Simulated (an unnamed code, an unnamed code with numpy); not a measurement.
# GaAs (3C polytype, cell built by hand): band edges, effective masses and transport, part 3 of 3

How do electrons and holes move in GaAs (3C polytype, cell built by hand)? Find the band edges, their curvature and the transport coefficients against doping.

unnamed code; DFT r2SCAN, scalar-relativistic, plane waves, PAW; PAW set soft_1.

So far, gap on the ground-state mesh (eV): step 2 (a first look on a coarse mesh) 1.02; step 3 (relaxing cell and atoms, k-mesh 8×8×8, smearing width 0.02 eV) 0.970; step 8 (k-mesh 8×8×8, smearing width 0.01 eV, other band count) 0.970.

## Step 9: Transport from the interpolated bands

Boltzmann transport with one relaxation time: doping only moves the chemical potential, and τ drops out of the Seebeck and Hall coefficients.

This step: DFT r2SCAN, scalar-relativistic, plane waves, PAW; PAW set soft_1 (unnamed code with numpy post-processing).

Numbers from this step:

| Quantity | Value |
| --- | --- |
| hole density-of-states mass at 300 K | 1.09 m_e, all valleys |
| electron density-of-states mass at 300 K | 0.0605 m_e, all valleys; rough where light |
| gap used | 0.9699 eV |

Rigid bands, constant relaxation time; rows that the mesh does not resolve are left out; x, y and z agree. Transport, by row, the first 40 of 43 rows:

| T (K) | doping (cm^-3, + holes) | mu - E_VBM (eV) | S x (uV/K) | sigma/tau x (1/(Ω m s)) | kappa_e/tau x (W/(m K s)) | S² sigma/tau x (W/(m K² s)) | R_H, B along z (cm³/C) | Lorenz number (1e-8 V²/K²) | conductivity mass (m_e) | minority/majority carriers | mean S with tau ~ 1/DOS (uV/K) |
| --- | --- | --- | --- | --- | --- | --- | --- | --- | --- | --- | --- |
| 300 | -1.00e21 | 1.759 | -31.5 | 1.30e20 | 9.55e14 | 1.29e11 | -0.00514 | 2.46 | 0.217 | 8.00e-32 | 15 |
| 300 | -3.00e20 | 1.55 | -44.8 | 4.84e19 | 3.41e14 | 9.72e10 | -0.0179 | 2.35 | 0.175 | 8.70e-28 | -21.4 |
| 300 | -1.00e20 | 1.435 | -74.7 | 1.90e19 | 1.39e14 | 1.06e11 | -0.0579 | 2.43 | 0.148 | 2.30e-25 | 22.5 |
| 300 | -3.00e19 | 1.345 | -69 | 7.49e18 | 6.97e13 | 3.57e10 | -0.207 | 3.1 | 0.113 | 2.40e-23 | 50.2 |
| 300 | 1.00e17 | 0.1461 | 734 | 7.20e15 | 4.39e10 | 3.88e9 | 77.2 | 2.03 | 0.391 | 5.40e-14 | 659.5 |
| 300 | 1.00e18 | 0.0863 | 535.9 | 7.21e16 | 4.39e11 | 2.07e10 | 7.71 | 2.03 | 0.391 | 5.40e-16 | 461.6 |
| 300 | 3.00e18 | 0.0573 | 441.8 | 2.17e17 | 1.32e12 | 4.24e10 | 2.56 | 2.03 | 0.39 | 5.80e-17 | 368.2 |
| 300 | 1.00e19 | 0.0242 | 340.1 | 7.30e17 | 4.40e12 | 8.45e10 | 0.756 | 2.01 | 0.386 | 4.90e-18 | 268.7 |
| 300 | 3.00e19 | -0.0095 | 250.6 | 2.24e18 | 1.32e13 | 1.41e11 | 0.242 | 1.96 | 0.378 | 4.40e-19 | 186.9 |
| 300 | 1.00e20 | -0.0567 | 157.6 | 7.80e18 | 4.42e13 | 1.94e11 | 0.0665 | 1.89 | 0.361 | 2.10e-20 | 120.5 |
| 300 | 3.00e20 | -0.1266 | 79.5 | 2.38e19 | 1.48e14 | 1.51e11 | 0.02 | 2.07 | 0.355 | 4.70e-22 | 60.6 |
| 300 | 1.00e21 | -0.2835 | 35.6 | 7.04e19 | 5.09e14 | 8.92e10 | 0.00547 | 2.41 | 0.401 | 3.30e-25 | 17.3 |
| 600 | -1.00e21 | 1.742 | -60.8 | 1.26e20 | 1.88e15 | 4.66e11 | -0.00521 | 2.49 | 0.224 | 2.10e-16 | 9.5 |
| 600 | -3.00e20 | 1.537 | -88.7 | 4.70e19 | 6.64e14 | 3.70e11 | -0.0181 | 2.35 | 0.18 | 3.80e-14 | -12.6 |
| 600 | -1.00e20 | 1.409 | -126.8 | 1.84e19 | 2.90e14 | 2.95e11 | -0.059 | 2.63 | 0.153 | 1.30e-12 | 51.4 |
| 600 | -3.00e19 | 1.295 | -130 | 7.03e18 | 1.50e14 | 1.19e11 | -0.215 | 3.56 | 0.12 | 4.10e-11 | 21.2 |
| 600 | -1.00e19 | 1.176 | -118.2 | 3.05e18 | 5.92e13 | 4.26e10 | -0.647 | 3.23 | 0.0924 | 1.20e-9 | -42.9 |
| 600 | -1.00e18 | 0.9752 | -240.9 | 3.82e17 | 5.21e12 | 2.22e10 | -6.38 | 2.27 | 0.0738 | 5.90e-7 | -190.9 |
| 600 | -1.00e17 | 0.8441 | -430.4 | 3.93e16 | 5.08e11 | 7.28e9 | -63.7 | 2.16 | 0.0718 | 7.50e-5 | -381.1 |
| 600 | 1.00e17 | 0.3528 | 815.6 | 7.62e15 | 8.61e10 | 5.07e9 | 64.8 | 1.88 | 0.37 | 7.70e-5 | 717.8 |
| 600 | 1.00e18 | 0.2336 | 618 | 7.62e16 | 7.84e11 | 2.91e10 | 6.5 | 1.72 | 0.37 | 7.70e-7 | 566.7 |
| 600 | 3.00e18 | 0.1764 | 523.5 | 2.29e17 | 2.35e12 | 6.27e10 | 2.16 | 1.71 | 0.37 | 8.40e-8 | 472.8 |
| 600 | 1.00e19 | 0.113 | 420 | 7.63e17 | 7.86e12 | 1.35e11 | 0.647 | 1.72 | 0.369 | 7.40e-9 | 370.4 |
| 600 | 3.00e19 | 0.0527 | 326.2 | 2.30e18 | 2.38e13 | 2.44e11 | 0.213 | 1.73 | 0.368 | 7.70e-10 | 279.1 |
| 600 | 1.00e20 | -0.0212 | 225.2 | 7.69e18 | 8.16e13 | 3.90e11 | 0.0621 | 1.77 | 0.366 | 5.50e-11 | 184.9 |
| 600 | 3.00e20 | -0.1104 | 138.8 | 2.28e19 | 2.64e14 | 4.40e11 | 0.0197 | 1.93 | 0.37 | 3.30e-12 | 105 |
| 600 | 1.00e21 | -0.2751 | 71.1 | 6.98e19 | 9.46e14 | 3.53e11 | 0.00544 | 2.26 | 0.404 | 4.10e-14 | 40.2 |
| 900 | -1.00e21 | 1.717 | -91 | 1.22e20 | 2.70e15 | 1.01e12 | -0.00527 | 2.47 | 0.232 | 4.30e-11 | 2.6 |
| 900 | -3.00e20 | 1.51 | -129.9 | 4.49e19 | 9.87e14 | 7.58e11 | -0.0185 | 2.44 | 0.188 | 2.10e-9 | 9.9 |
| 900 | -1.00e20 | 1.367 | -172.6 | 1.74e19 | 4.41e14 | 5.19e11 | -0.0605 | 2.81 | 0.162 | 3.90e-8 | 28.8 |
| 900 | -3.00e19 | 1.232 | -195.7 | 6.41e18 | 2.11e14 | 2.46e11 | -0.222 | 3.66 | 0.132 | 7.50e-7 | -22.5 |
| 900 | -1.00e19 | 1.112 | -214.9 | 2.60e18 | 9.06e13 | 1.20e11 | -0.685 | 3.88 | 0.109 | 1.10e-5 | -84.7 |
| 900 | -3.00e18 | 0.9917 | -271.8 | 8.87e17 | 2.92e13 | 6.55e10 | -2.28 | 3.65 | 0.0953 | 1.70e-4 | -166.3 |
| 900 | -1.00e18 | 0.8954 | -349.2 | 3.11e17 | 1.01e13 | 3.79e10 | -6.8 | 3.59 | 0.0907 | 0.0017 | -250.1 |
| 900 | -1.00e17 | 0.7225 | -478.9 | 3.81e16 | 3.66e12 | 8.74e9 | -54.6 | 10.7 | - | 0.14 | -430.8 |
| 900 | 1.00e17 | 0.569 | 274.6 | 1.38e16 | 7.27e12 | 1.04e9 | -37.7 | 58.3 | - | 0.14 | -560.6 |
| 900 | 1.00e18 | 0.4017 | 652.9 | 7.56e16 | 2.46e12 | 3.22e10 | 5.74 | 3.62 | 0.374 | 0.0019 | 189.1 |
| 900 | 3.00e18 | 0.3164 | 569.3 | 2.25e17 | 3.93e12 | 7.28e10 | 2.01 | 1.94 | 0.376 | 2.10e-4 | 458.1 |
| 900 | 1.00e19 | 0.222 | 467 | 7.48e17 | 1.18e13 | 1.63e11 | 0.606 | 1.75 | 0.377 | 1.80e-5 | 414 |
| 900 | 3.00e19 | 0.1341 | 373 | 2.24e18 | 3.52e13 | 3.12e11 | 0.201 | 1.75 | 0.377 | 2.00e-6 | 325.9 |

Mean of the diagonal. Table of Seebeck coefficient by p-type doping:

| p-type doping (cm^-3) | 300 K (μV/K) | 600 K (μV/K) | 900 K (μV/K) |
| --- | --- | --- | --- |
| 1.0e17 | 734 | 816 | 275 |
| 1.0e18 | 536 | 618 | 653 |
| 3.0e18 | 442 | 524 | 569 |
| 1.0e19 | 340 | 420 | 467 |
| 3.0e19 | 251 | 326 | 373 |
| 1.0e20 | 158 | 225 | 271 |
| 3.0e20 | 79.5 | 139 | 183 |
| 1.0e21 | 35.6 | 71.1 | 103 |

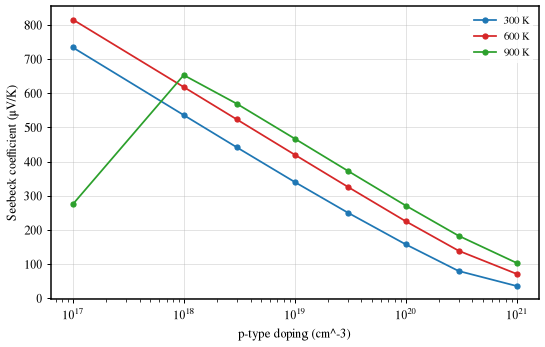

Seebeck coefficient, plotted against p-type doping.

Density of states against energy, zero at the valence-band maximum; read off at these points:

| energy (eV) | density of states (states/eV/cell) |
| --- | --- |
| -1.48 | 1.36 |
| -1.40 | 1.31 |
| -1.20 | 1.22 |
| -1.00 | 0.768 |
| -0.80 | 0.605 |
| -0.60 | 0.459 |
| -0.40 | 0.317 |
| -0.20 | 0.209 |
| 0.00 | 0.014 |
| 0.20 | 0 |
| 0.40 | 0 |
| 0.60 | 0 |
| 0.80 | 0 |
| 1.00 | 0.001 |
| 1.20 | 0.00200 |
| 1.40 | 0.0470 |
| 1.60 | 0.124 |
| 1.80 | 0.291 |
| 2.00 | 0.576 |
| 2.20 | 0.802 |
| 2.40 | 1.13 |

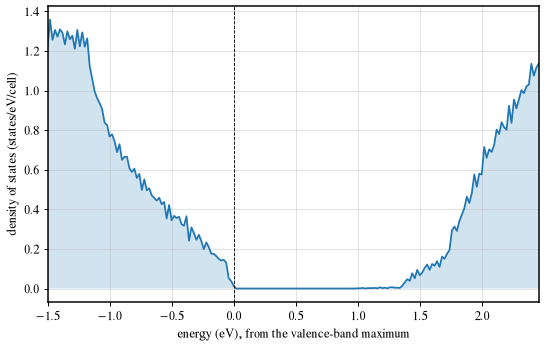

Density of states against energy.

The hot, lightly doped rows show conduction by both carriers. Its onset is set by the gap, which a semilocal level does not get right.

Settings: bands on 18×18×18 points, 1247 star functions (5 a point), sums on 108×108×108; no shift of the gap.

The thermal density-of-states mass of electrons, 0.060 mₑ, differs from 0.051 mₑ from the curvature and the valley count: the sum on the mesh is rough for so light a band.

## Step 10: Outcome

| Property | Result |
| --- | --- |
| gap | 0.970 eV, direct |
| valence-band maximum | Γ |
| conduction-band minimum | Γ |
| electron masses (mₑ) | 0.0512, 0.0512, 0.0512 |
| hole masses along [100], from the top branch down (mₑ) | 0.341, 0.341, 0.0507 |
| hole masses along [111], from the top branch down (mₑ) | 0.794, 0.794, 0.0434 |
| Seebeck coefficient at 300 K, p-type 1e19 cm⁻³ (x, y, z) | 340, 340, 340 µV/K |

**Reading.** GaAs (3C polytype, cell built by hand) has a direct gap of 0.97 eV at this level, from Γ to Γ, with conductivity masses of 0.051 mₑ (from the curvature) for electrons and 0.39 mₑ (thermal average) for holes. The conduction valley is nearly isotropic. It turns non-parabolic quickly (1.1 per eV), so the mass rises with filling. The valence top is 3-fold degenerate, so holes have several branches whose masses depend on direction. Spin–orbit coupling, left out here, would split a branch off, which lowers the hole density of states and the p-type Seebeck coefficient. At 1e20 cm⁻³ and 300 K the power factor over τ is larger for holes, by a factor of 1.8; equal relaxation times are assumed, which favours heavy bands. At low doping and high temperature, carriers excited across this gap cut the Seebeck coefficient and raise the Lorenz number. In a two-band k·p picture mₑ/m* = 1 + E_P/E_g, which gives a Kane energy of 18 eV: the mass scales with the gap, so a level that opens the gap makes the electrons heavier. Between 1e17 and 1e18 cm⁻³ the Seebeck coefficient of holes falls by 198 µV/K, the (k/e) ln 10 = 198 µV/K a decade of a non-degenerate gas. Semilocal functionals usually give gaps that are too small, and light masses that are too light along with them. Spin–orbit coupling is left out, which can shift and split bands of the heavier elements. The PAW files were made for PBE, whichever functional acts on the valence electrons. The cell was built by hand with ideal stacking and relaxed free-standing, without a substrate.

Computed beside measured:

| quantity | measured | r2SCAN |
| --- | --- | --- |
| lattice constant a (Å) | 5.653 | 5.665 (+0.2 %) |
| band gap (direct gap) (eV) | 1.418 | 0.97 (-0.45 eV) |

Measured values from pmc:9457441 (2022) and arxiv:0805.2212 (2008).

Verdict: The lattice constant a is off by +0.2 %: good agreement. The band gap is off by -0.45 eV: a clear miss. Local and semilocal functionals usually give gaps below the measured ones. An optical gap can lie under the band gap by the exciton's binding. Zero-point and thermal motion shift the measured gap. The grades are ours: good and fair within 0.7 and 1.5 % for the lattice constant a. For lattice constants the calculation has a static lattice, without zero-point motion or thermal expansion.

Measured cost of this study's runs, whether or not they are used above (unnamed code, r2SCAN, GaAs, 2 atoms, cutoff 500 eV), all on 4 threads of Intel Xeon at 2.50GHz (Skylake/Cascade Lake), shared host:

| run | k-mesh | dense mesh | runs | wall time |
| --- | --- | --- | --- | --- |
| SCF | 6×6×6 | – | 1 | 3.2 s |
| cell relaxation | 8×8×8 | – | 2 | 7.3 to 16 s each |
| SCF, dense-mesh levels and bands, from a saved state | 8×8×8 | 18×18×18 | 1 | 12 s |
| SCF and states at listed k-points, from a saved state | 8×8×8 | – | 3 | 3.7 to 9.7 s each |

Each time is that of one step. Some steps read the files of earlier runs, which need not all be listed here.

[Hosts, paths, dates, database ids (printed as entryN), source tags and the programs' standing remarks are cut or masked in the printed files.]
